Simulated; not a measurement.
## Mg_Ga (+1) in a 54-atom cell of GaN (F-43m)

Wanted: the geometry of Mg_Ga at charge +1 in GaN (F-43m), and the states that it brings. We take a cell of 54 host atoms with 1 Ga taken out and 1 Mg put in.

Program: an electronic-structure code. Level of theory: plane-wave PAW DFT, r2SCAN; relaxation and single points of a defect supercell at fixed charge in a uniform background. Results are calculated unless marked as measured.

## (1) Set-up

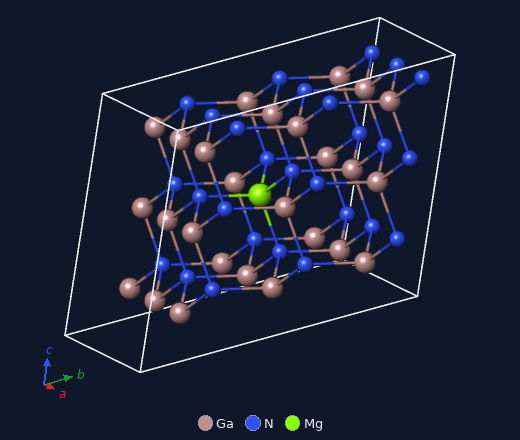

Start, viewed slightly off an axis; gallium pink, nitrogen blue, magnesium green.

The cell holds 54 atoms: 26 Ga, 27 N and 1 Mg. Its edges and angles: a = 9.542 Å, b = 9.542 Å, c = 9.542 Å, α = 60.0°, β = 60.0°, γ = 60.0°. It derives from GaN (space group F-43m). Nearest the centre at fractional (0.333, 0.667, 0.667): Mg35 at 0.00 Å, N30 at 1.95 Å, N18 at 1.95 Å, N34 at 1.95 Å, N36 at 1.95 Å, Ga33 at 3.18 Å, Ga17 at 3.18 Å, Ga29 at 3.18 Å. The cell carries charge +1.

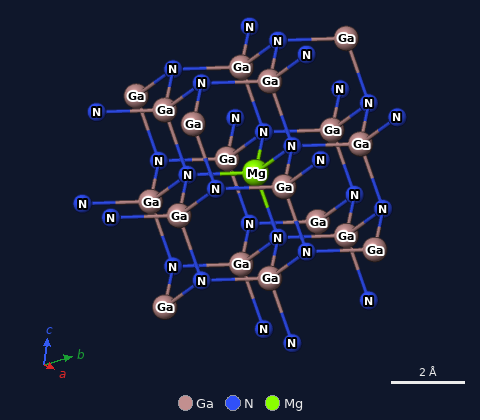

The atoms within 5 Å of the centre.

Structure file:

```xyz
54
Lattice="0.0000 6.7473 6.7473 6.7473 0.0000 6.7473 6.7473 6.7473 0.0000" Properties=species:S:1:pos:R:3 pbc="T T T"
Ga    0.0000    0.0000    0.0000
N     1.1245    1.1245    1.1245
Ga    2.2491    2.2491    0.0000
N     3.3736    3.3736    1.1245
Ga    4.4982    4.4982    0.0000
N     5.6227    5.6227    1.1245
Ga    2.2491    0.0000    2.2491
N     3.3736    1.1245    3.3736
Ga    4.4982    2.2491    2.2491
N     5.6227    3.3736    3.3736
Ga    6.7473    4.4982    2.2491
N     7.8718    5.6227    3.3736
Ga    4.4982    0.0000    4.4982
N     5.6227    1.1245    5.6227
Ga    6.7473    2.2491    4.4982
N     7.8718    3.3736    5.6227
Ga    8.9964    4.4982    4.4982
N    10.1209    5.6227    5.6227
Ga    0.0000    2.2491    2.2491
N     1.1245    3.3736    3.3736
Ga    2.2491    4.4982    2.2491
N     3.3736    5.6227    3.3736
Ga    4.4982    6.7473    2.2491
N     5.6227    7.8718    3.3736
Ga    2.2491    2.2491    4.4982
N     3.3736    3.3736    5.6227
Ga    4.4982    4.4982    4.4982
N     5.6227    5.6227    5.6227
Ga    6.7473    6.7473    4.4982
N     7.8718    7.8718    5.6227
Ga    4.4982    2.2491    6.7473
N     5.6227    3.3736    7.8718
Ga    6.7473    4.4982    6.7473
N     7.8718    5.6227    7.8718
Mg    8.9964    6.7473    6.7473
N    10.1209    7.8718    7.8718
Ga    0.0000    4.4982    4.4982
N     1.1245    5.6227    5.6227
Ga    2.2491    6.7473    4.4982
N     3.3736    7.8718    5.6227
Ga    4.4982    8.9964    4.4982
N     5.6227   10.1209    5.6227
Ga    2.2491    4.4982    6.7473
N     3.3736    5.6227    7.8718
Ga    4.4982    6.7473    6.7473
N     5.6227    7.8718    7.8718
Ga    6.7473    8.9964    6.7473
N     7.8718   10.1209    7.8718
Ga    4.4982    4.4982    8.9964
N     5.6227    5.6227   10.1209
Ga    6.7473    6.7473    8.9964
N     7.8718    7.8718   10.1209
Ga    8.9964    8.9964    8.9964
N    10.1209   10.1209   10.1209
```

The host's dielectric constants go in as inputs: 6.00 for the electrons alone, 10.56 with the ions, computed on the host (DFPT, PBEsol, on the r2SCAN cell), and a cell off the functional's own equilibrium shifts the ionic part.

The cell's shortest repeat is 9.5 Å.

## (2) Geometry, r2SCAN

Random displacements of about 0.05 Å break the site symmetry at the start, so that the relaxation can reach a distorted minimum if there is one. Forces are taken on a 2×2×2 shifted mesh. The cell holds 1 electron fewer than the neutral one, with a uniform background that keeps it neutral on the whole.

A first try with fixed occupations did not converge (99 cycles in all, 7.3 min). This run has a Fermi–Dirac width of 0.01 eV.

qp1.relax_smeared/input.yaml

```yaml
crystal:
  lattice:
    - [0.0, 6.74729083, 6.74729083]
    - [6.74729083, 0.0, 6.74729083]
    - [6.74729083, 6.74729083, 0.0]
  atoms:
    - { symbol: Ga, position: [0.0, 0.0, 0.0] }
    - { symbol: "N", position: [0.08333333, 0.08333333, 0.08333333] }
    - { symbol: Ga, position: [0.0, 0.0, 0.33333333] }
    - { symbol: "N", position: [0.08333333, 0.08333333, 0.41666667] }
    - { symbol: Ga, position: [0.0, 0.0, 0.66666667] }
    - { symbol: "N", position: [0.08333333, 0.08333333, 0.75] }
    - { symbol: Ga, position: [0.0, 0.33333333, 0.0] }
    - { symbol: "N", position: [0.08333333, 0.41666667, 0.08333333] }
    - { symbol: Ga, position: [0.0, 0.33333333, 0.33333333] }
    - { symbol: "N", position: [0.08333333, 0.41666667, 0.41666667] }
    - { symbol: Ga, position: [0.0, 0.33333333, 0.66666667] }
    - { symbol: "N", position: [0.08333333, 0.41666667, 0.75] }
    - { symbol: Ga, position: [0.0, 0.66666667, 0.0] }
    - { symbol: "N", position: [0.08333333, 0.75, 0.08333333] }
    - { symbol: Ga, position: [0.0, 0.66666667, 0.33333333] }
    - { symbol: "N", position: [0.08333333, 0.75, 0.41666667] }
    - { symbol: Ga, position: [0.0, 0.66666667, 0.66666667] }
    - { symbol: "N", position: [0.08333333, 0.75, 0.75] }
    - { symbol: Ga, position: [0.33333333, 0.0, 0.0] }
    - { symbol: "N", position: [0.41666667, 0.08333333, 0.08333333] }
    - { symbol: Ga, position: [0.33333333, 0.0, 0.33333333] }
    - { symbol: "N", position: [0.41666667, 0.08333333, 0.41666667] }
    - { symbol: Ga, position: [0.33333333, 0.0, 0.66666667] }
    - { symbol: "N", position: [0.41666667, 0.08333333, 0.75] }
    - { symbol: Ga, position: [0.33333333, 0.33333333, 0.0] }
    - { symbol: "N", position: [0.41666667, 0.41666667, 0.08333333] }
    - { symbol: Ga, position: [0.33333333, 0.33333333, 0.33333333] }
    - { symbol: "N", position: [0.41666667, 0.41666667, 0.41666667] }
    - { symbol: Ga, position: [0.33333333, 0.33333333, 0.66666667] }
    - { symbol: "N", position: [0.41666667, 0.41666667, 0.75] }
    - { symbol: Ga, position: [0.33333333, 0.66666667, 0.0] }
    - { symbol: "N", position: [0.41666667, 0.75, 0.08333333] }
    - { symbol: Ga, position: [0.33333333, 0.66666667, 0.33333333] }
    - { symbol: "N", position: [0.41666667, 0.75, 0.41666667] }
    - { symbol: Mg, position: [0.33333333, 0.66666667, 0.66666667] }
    - { symbol: "N", position: [0.41666667, 0.75, 0.75] }
    - { symbol: Ga, position: [0.66666667, 0.0, 0.0] }
    - { symbol: "N", position: [0.75, 0.08333333, 0.08333333] }
    - { symbol: Ga, position: [0.66666667, 0.0, 0.33333333] }
    - { symbol: "N", position: [0.75, 0.08333333, 0.41666667] }
    - { symbol: Ga, position: [0.66666667, 0.0, 0.66666667] }
    - { symbol: "N", position: [0.75, 0.08333333, 0.75] }
    - { symbol: Ga, position: [0.66666667, 0.33333333, 0.0] }
    - { symbol: "N", position: [0.75, 0.41666667, 0.08333333] }
    - { symbol: Ga, position: [0.66666667, 0.33333333, 0.33333333] }
    - { symbol: "N", position: [0.75, 0.41666667, 0.41666667] }
    - { symbol: Ga, position: [0.66666667, 0.33333333, 0.66666667] }
    - { symbol: "N", position: [0.75, 0.41666667, 0.75] }
    - { symbol: Ga, position: [0.66666667, 0.66666667, 0.0] }
    - { symbol: "N", position: [0.75, 0.75, 0.08333333] }
    - { symbol: Ga, position: [0.66666667, 0.66666667, 0.33333333] }
    - { symbol: "N", position: [0.75, 0.75, 0.41666667] }
    - { symbol: Ga, position: [0.66666667, 0.66666667, 0.66666667] }
    - { symbol: "N", position: [0.75, 0.75, 0.75] }
  host:
    repeats: [3, 3, 3]
    atoms:
      - { symbol: Ga, position: [0.0, 0.0, 0.0] }
      - { symbol: "N", position: [0.25, 0.25, 0.25] }
total_charge: 1
basis:
  ecutwfc: 500
  xc_grid: 2
hamiltonian:
  xc: r2scan
  pseudopotentials: { kind: paw, paw: { folder: soft_1 } }
kpoints:
  mp_grid: { grid: [2, 2, 2], shift: [0.5, 0.5, 0.5] }
scf:
  occupations: { method: fermi_dirac, width: 0.01 }
  max_iter: 80
output:
  forces: true
  charged_corrections:
    epsilon: 6.0
    static_epsilon: 10.56
    defect_position: [0.333333, 0.666667, 0.666667]
relax:
  f_tol: 0.02
  max_steps: 80
  random_displacement: { amplitude: 0.05, seed: 9602 }
checkpoint:
  write: "../qp1.relax_smeared.run"
  compress: false
  write_wavefunctions: true
  write_every: 100000
```

Started as:

```
dft run input.yaml --threads 4 --pin off --max-ram 15073MiB --backend cpu --events-out ev --progress --plain --runs-dir out
```

Numbers of over 12 decimals in the logs are rounded to 6 here.

What it wrote:

```text
[... repeated set-up lines and file paths are left out, and long positions are rounded to six places ...]
Engine: dft, aarch64-unknown-linux-gnu
Pseudopotentials: kind: paw
Pseudopotential: Ga, paw, valence charge 13, recommended cutoff 500 eV (meta_gga), soft_1/Ga.paw
Pseudopotential: N, paw, valence charge 5, recommended cutoff 500 eV (meta_gga), soft_1/N.paw
Pseudopotential: Mg, paw, valence charge 10, recommended cutoff 500 eV (meta_gga), soft_1/Mg.paw
Functional definition: r2SCAN
  parameter k0 = 0.174
  parameter k1 = 0.065
  parameter a1 = 4.9479
  exchange = r2scan_x(k0 = k0, k1 = k1, a1 = a1)
  correlation = r2scan_c
Crystal: 54 atoms, lattice volume = 614.353 Å³
Basis set: ecut = 500 eV, 15593 PW (Γ), exchange–correlation on 144×144×144 points (8 copies of the dense FFT grid, shifted against one another)
Bands: 295, of which v1, the nominal top of the filled ones, is band 241 counted from 1 (240 counted from 0)
Symmetry: 1 space group operations
k-points: 4 of 8 (time reversal used)
Non-local potential: Ga, projectors of the file, l = 0: 2, l = 1: 2, l = 2: 3, l = 3: 1
Non-local potential: N, projectors of the file, l = 0: 2, l = 1: 2, l = 2: 1
Non-local potential: Mg, projectors of the file, l = 0: 3, l = 1: 2, l = 2: 1
PAW form: soft (Blöchl's): semilocal exchange-correlation on the pseudo side does not see the compensation charge
PAW frozen core: Ga, regenerated for the run's functional (the file was generated under x = pbe(κ = 0.804, μ = 0.219515), c = pbe(β = 0.066725))
PAW frozen core: N, regenerated for the run's functional (the file was generated under x = pbe(κ = 0.804, μ = 0.219515), c = pbe(β = 0.066725))
PAW frozen core: Mg, regenerated for the run's functional (the file was generated under x = pbe(κ = 0.804, μ = 0.219515), c = pbe(β = 0.066725))
PAW one-centre angular grid: Ga, 590 points (default); XC on 160 Gauss nodes
PAW one-centre angular grid: N, 302 points (default); XC on 160 Gauss nodes
PAW one-centre angular grid: Mg, 302 points (default); XC on 224 Gauss nodes
Initial density: superposition of atomic densities (chi_scale 0.1, normalization cell, long waves kept (reshape's long-wave potential 0.07 eV rms))
Initial wavefunctions: pseudopotential atomic-orbital guess
Functional: x = r2scan, c = r2scan; τ floored in thin density (d = 2e-4 eV/Å³)
SCF iter   1: F=—  HF=-110919.442744 eV  |F-HF|=—  |Δ(HF+E_count)|=         —  Δρ=1.20e-1  dr2=6.94e1  dr2_τ=7.32e0  ethr=3.10e-3  ⟨swp⟩=5.0  Hψ=3689  notcnv=0  defer=27
preconditioner: auto → Kerker (q_TF=auto, 2.620 Å⁻¹)  [metal: Δε(μ)=0.016 eV  Ē_g=17.840 eV  σ=0.010 eV  W_gap=0.35  n_scr=168 (ndim 8)  ℏωp=32.6 eV  f_vac=0.000  D(μ)=28.62/eV (n_scr^D=258)]
SCF iter   2: F=—  HF=-110905.085891 eV  |F-HF|=—  |Δ(HF+E_count)|=    1.44e1  Δρ=5.84e-2  dr2=1.54e1  dr2_τ=6.78e-1  ethr=3.10e-3  ⟨swp⟩=2.2  Hψ=2331  notcnv=0  defer=195
SCF iter   3: F=—  HF=-110904.763356 eV  |F-HF|=—  |Δ(HF+E_count)|=   3.23e-1  Δρ=1.84e-2  dr2=2.37e0  dr2_τ=1.13e-1  ethr=3.10e-3  ⟨swp⟩=2.2  Hψ=1306  notcnv=0  defer=195
SCF iter   4: F=—  HF=-110904.764307 eV  |F-HF|=—  |Δ(HF+E_count)|=   9.51e-4  Δρ=8.40e-3  dr2=4.86e-1  dr2_τ=3.60e-2  ethr=4.91e-4  ⟨swp⟩=2.5  Hψ=1860  notcnv=0  defer=195
SCF iter   5: F=—  HF=-110904.778402 eV  |F-HF|=—  |Δ(HF+E_count)|=   1.41e-2  Δρ=4.01e-3  dr2=1.68e-1  dr2_τ=1.10e-2  ethr=1.01e-4  ⟨swp⟩=2.8  Hψ=2168  notcnv=0  defer=193
SCF iter   6: F=—  HF=-110904.776529 eV  |F-HF|=—  |Δ(HF+E_count)|=   1.87e-3  Δρ=1.96e-3  dr2=3.81e-2  dr2_τ=2.47e-3  ethr=3.48e-5  ⟨swp⟩=2.5  Hψ=1860  notcnv=0  defer=193
SCF iter   7: F=—  HF=-110904.771383 eV  |F-HF|=—  |Δ(HF+E_count)|=   5.15e-3  Δρ=6.46e-4  dr2=1.27e-2  dr2_τ=3.69e-4  ethr=7.89e-6  ⟨swp⟩=2.5  Hψ=1868  notcnv=0  defer=193
SCF iter   8: F=—  HF=-110904.770347 eV  |F-HF|=—  |Δ(HF+E_count)|=   1.04e-3  Δρ=4.23e-4  dr2=3.15e-3  dr2_τ=9.43e-5  ethr=2.64e-6  ⟨swp⟩=2.0  Hψ=1974  notcnv=0  defer=193
SCF iter   9: F=—  HF=-110904.769573 eV  |F-HF|=—  |Δ(HF+E_count)|=   7.74e-4  Δρ=1.90e-4  dr2=7.97e-4  dr2_τ=2.35e-5  ethr=6.54e-7  ⟨swp⟩=2.0  Hψ=2149  notcnv=0  defer=193
SCF iter  10: F=—  HF=-110904.769495 eV  |F-HF|=—  |Δ(HF+E_count)|=   7.77e-5  Δρ=8.77e-5  dr2=1.05e-4  dr2_τ=3.03e-6  ethr=1.65e-7  ⟨swp⟩=2.0  Hψ=1948  notcnv=0  defer=193
SCF iter  11: F=—  HF=-110904.769504 eV  |F-HF|=—  |Δ(HF+E_count)|=   8.42e-6  Δρ=5.09e-5  dr2=1.99e-5  dr2_τ=1.74e-6  ethr=2.18e-8  ⟨swp⟩=2.0  Hψ=1952  notcnv=0  defer=193
SCF iter  12: F=-110904.769497 eV  HF=-110904.769501 eV  |F-HF|=4.20e-6  |Δ(HF+E_count)|=   2.55e-6  Δρ=2.16e-5  dr2=5.57e-6  dr2_τ=2.93e-7  ethr=2.07e-9  ⟨swp⟩=4.0  Hψ=3734  notcnv=0
SCF 1 converged in 12 iterations: F = -110904.769497 eV  dr2 = 5.57e-6
  greatest PAW one-centre occupation: 1.000 electrons in one spin orbital (limit 2), on the Mg atom at site 34 (counted from 0), in its partial waves of l = 0
relax step   1: F+E_penalty+E_count = -110904.76949678 eV  Δ(F+E_penalty+E_count) = +0.000e0 eV  max|allowed force component| = 1.625e0 eV/Å  Δτ_max = 0.0000 Å  (12 SCF iters, dr2 threshold 1.00e-5 eV, accepted)
[... the SCF cycles and remarks between the steps are left out from here to the last step ...]
relax step   2: F+E_penalty+E_count = -110905.79352116 eV  Δ(F+E_penalty+E_count) = -1.024e0 eV  max|allowed force component| = 8.757e-1 eV/Å  Δτ_max = 0.0649 Å  (8 SCF iters, dr2 threshold 1.00e-4 eV, accepted)
relax step   3: F+E_penalty+E_count = -110906.12801113 eV  Δ(F+E_penalty+E_count) = -3.345e-1 eV  max|allowed force component| = 7.834e-2 eV/Å  Δτ_max = 0.0571 Å  (7 SCF iters, dr2 threshold 4.79e-5 eV, accepted)
SCF iter   1: F=—  HF=-110906.129147 eV  |F-HF|=—  |Δ(HF+E_count)|=         —  Δρ=7.81e-4  dr2=3.44e-3  dr2_τ=2.46e-3  ethr=4.38e-6  ⟨swp⟩=6.0  Hψ=3282  notcnv=0  defer=189
SCF iter   2: F=—  HF=-110906.129716 eV  |F-HF|=—  |Δ(HF+E_count)|=   5.68e-4  Δρ=5.15e-4  dr2=1.97e-3  dr2_τ=2.36e-4  ethr=7.14e-7  ⟨swp⟩=2.0  Hψ=2243  notcnv=0  defer=189
SCF iter   3: F=—  HF=-110906.129531 eV  |F-HF|=—  |Δ(HF+E_count)|=   1.85e-4  Δρ=2.48e-4  dr2=1.72e-4  dr2_τ=1.13e-5  ethr=4.09e-7  ⟨swp⟩=2.0  Hψ=1849  notcnv=0  defer=189
SCF iter   4: F=—  HF=-110906.129546 eV  |F-HF|=—  |Δ(HF+E_count)|=   1.48e-5  Δρ=5.99e-5  dr2=2.38e-5  dr2_τ=2.11e-6  ethr=3.56e-8  ⟨swp⟩=2.0  Hψ=1957  notcnv=0  defer=189
SCF iter   5: F=—  HF=-110906.129502 eV  |F-HF|=—  |Δ(HF+E_count)|=   4.36e-5  Δρ=4.00e-5  dr2=1.51e-5  dr2_τ=1.44e-6  ethr=4.95e-9  ⟨swp⟩=2.0  Hψ=1957  notcnv=0  defer=189
SCF iter   6: F=—  HF=-110906.129501 eV  |F-HF|=—  |Δ(HF+E_count)|=   6.95e-7  Δρ=1.29e-5  dr2=9.74e-7  dr2_τ=1.13e-7  ethr=3.13e-9  ⟨swp⟩=2.0  Hψ=1843  notcnv=0  defer=189
SCF iter   7: F=—  HF=-110906.129501 eV  |F-HF|=—  |Δ(HF+E_count)|=   5.63e-8  Δρ=4.91e-6  dr2=1.66e-7  dr2_τ=1.56e-8  ethr=2.02e-10  ⟨swp⟩=2.0  Hψ=1849  notcnv=0  defer=189
SCF iter   8: F=-110906.129501 eV  HF=-110906.129501 eV  |F-HF|=4.19e-9  |Δ(HF+E_count)|=   1.77e-8  Δρ=1.67e-6  dr2=1.96e-8  dr2_τ=1.70e-9  ethr=2.07e-11  ⟨swp⟩=3.0  Hψ=3128  notcnv=0
SCF 4 converged in 8 iterations: F = -110906.129501 eV  dr2 = 1.96e-8
relax step   4: F+E_penalty+E_count = -110906.12950125 eV  Δ(F+E_penalty+E_count) = -1.490e-3 eV  max|allowed force component| = 1.777e-2 eV/Å  Δτ_max = 0.0061 Å  (8 SCF iters, accepted)
NSCF: frozen V_eff on 4 k-points
the band table was solved once a step of the walk had ended and its energy, with any forces and stress, was formed, with the checks that follow a solve (4241 applications of the Hamiltonian). They found nothing against the state; [...]
iter 1 solved again at ethr=4.04e-12 eV; its pass at ethr=3.10e-3 eV (dr2=1.95e-8 eV) is discarded
SCF iter   1: F=—  HF=-110906.129501 eV  |F-HF|=—  |Δ(HF+E_count)|=         —  Δρ=1.66e-6  dr2=1.96e-8  dr2_τ=1.70e-9  ethr=4.04e-12  ⟨swp⟩=2.0  Hψ=4197  notcnv=0
SCF iter   2: F=-110906.129501 eV  HF=-110906.129501 eV  |F-HF|=4.37e-10  |Δ(HF+E_count)|=   8.67e-9  Δρ=1.19e-6  dr2=1.06e-8  dr2_τ=8.82e-10  ethr=4.04e-12  ⟨swp⟩=3.0  Hψ=3096  notcnv=0
SCF 5 converged in 2 iterations: F = -110906.129501 eV  dr2 = 1.06e-8
NSCF: frozen V_eff on 4 k-points
the band table was solved once a step of the walk had ended and its energy, with any forces and stress, was formed, with the checks that follow a solve (3565 applications of the Hamiltonian). They found nothing against the state; [...]
SCF converged after 2 iterations
Free energy (F): -110906.129501 eV
Harris-Foulkes:  -110906.129501 eV  (|F-HF|=4.37e-10)
Internal energy: -110906.119916 eV  (E = F + TS)
E sigma→0 (E₀):  -110906.124708 eV
Entropy (-TS):   -0.009586 eV (-0.178 meV/atom)
Fermi energy:    9.094097 eV
--- Per-component energies (eV) ---
  E_band       = -756.090759
  E_kinetic    = 6435.414787
  E_local      = -38620.816100  (includes V_loc(G=0)·N_el)
  E_nonlocal   = -1149.988028
  E_hartree    = 23972.521207
  E_xc         = -3086.107531
  E_vxc        = -3746.301436  (∫ρ·V_xc dr)
  E_paw        = -56104.939387  (= ΣΔE_a)
  E_vpaw       = -11824.781117  (= ΣTr[D̂ρ^β])
  E_aug_tail   = 0.000457  (compensation charges beyond the density's cutoff)
  E_vtau       = 205.337862  (kinetic-family band-sum trace: ∫τ·v_τ [+ j·A + Jᵃ·Aᵃ] dr)
  E_ewald      = -42334.401164
  E_core_change = -17.804157  (= ΣΔE_core)
  E_smearing   = -0.009586  (= −TS)
  E_closure    = 0.000000  (closes the sum)
  E_deformation_potential = 17.990634  (in the stress; not in F)
  Σ components = -110906.129501   (vs F -110906.129501, Δ=0.00e0)
--- Forces (eV/Å), atoms counted from 1 ---
  atom   1  Ga    -0.00346427     0.00307343    -0.00100983
  atom   2  N     -0.00257588    -0.00265042     0.00326315
  [... 14 atoms left out ...]
  atom  17  Ga     0.00439989     0.00189028    -0.00272163
  atom  18  N      0.00010591    -0.00679189    -0.00758980
  [... 6 atoms left out ...]
  atom  25  Ga     0.00789515    -0.00704738     0.00254034
  [... 3 atoms left out ...]
  atom  29  Ga     0.00878539    -0.00027938     0.00076501
  atom  30  N     -0.00307923     0.00016118    -0.00903696
  [... 2 atoms left out ...]
  atom  33  Ga    -0.00023617     0.00600017     0.00008473
  atom  34  N      0.00348473    -0.00246988    -0.00666390
  atom  35  Mg    -0.00552012     0.01769991     0.01631971
  atom  36  N     -0.00432072    -0.01156951    -0.01160866
  [... 10 atoms left out ...]
  atom  47  Ga     0.00280405     0.00273997     0.00857190
  [... 7 atoms left out ...]
  max |Σ_I F_I| component: 9.35e-3 eV/Å
--- Charged-cell corrections in eV (Makov–Payne, q = +1.000 e, ε = 10.560) ---
  F (periodic)     = -110906.129501  (uncorrected; the corrections below are reported, never added to it)
  E_corr1          = +0.231646  (monopole, q²α_M/2εL)
  F Makov-Payne    = -110905.897855  (F + E_corr1; no measured alignment; for a localised charge, not one spread in a band: unchecked)
  no potential alignment in this run, which stands beside a crystal: run the host's input off dft write-host-input, and read the two finished runs by dft place-levels (neither reads a slab, a wire or a sheet, whose cell leaves a vacuum)
--- Band table (eV) ---
  k-point 0: bands = ["-66.1058", "-31.2298", "-31.2291", "-31.2137", [... 287 left out ...] "18.5800", "18.8176", "18.9410", "19.6949"]
  k-point 1: bands = ["-66.1058", "-31.2298", "-31.2291", "-31.2137", [... 287 left out ...] "18.4100", "18.4231", "19.0644", "19.2617"]
  [... further k-points left out ...]
--- Relaxed structure (4 steps of the walk, 4 accepted, 0 SCFs on fresh bases) ---
  F+E_penalty+E_count = -110906.12950125 eV   max|allowed force component| = 1.777e-2 eV/Å
  atoms:
    - { symbol: Ga, position: [-0.001193, 0.000254, 0.001012] }
    - { symbol: N, position: [0.081802, 0.083580, 0.084432] }
    [... 14 atoms left out ...]
    - { symbol: Ga, position: [-0.002082, 0.667611, 0.668420] }
    - { symbol: N, position: [0.069684, 0.754046, 0.754855] }
    [... 6 atoms left out ...]
    - { symbol: Ga, position: [0.332253, 0.333905, 0.000567] }
    [... 3 atoms left out ...]
    - { symbol: Ga, position: [0.332369, 0.333194, 0.668365] }
    - { symbol: N, position: [0.418647, 0.405218, 0.754727] }
    [... 2 atoms left out ...]
    - { symbol: Ga, position: [0.332289, 0.667596, 0.334009] }
    - { symbol: N, position: [0.418695, 0.753972, 0.405855] }
    - { symbol: Mg, position: [0.331494, 0.667279, 0.667945] }
    - { symbol: N, position: [0.417964, 0.753236, 0.753963] }
    [... 10 atoms left out ...]
    - { symbol: Ga, position: [0.664411, 0.333983, 0.668268] }
    [... 7 atoms left out ...]
```

The job ended after 5.3 min (4 threads of Arm Neoverse V1, shared host; peak memory 5.2 GiB).

(Part 1 of 2 ends here.)

[Logs are printed without paths, hosts, clocks, repeated set-up lines and the standing remarks that a program may print on its own settings, such as how far it seeks lower states.]

[Hosts, paths, dates, database ids (printed as entryN), source tags and the programs' standing remarks are cut or masked in the printed files.]

[A defect's name tells the site on which it was built; relaxed atoms can leave that site.]

[For some hosts the program warned that the k-mesh of the response run may be too coarse for force constants and the static dielectric constant; such warnings are not shown here.]
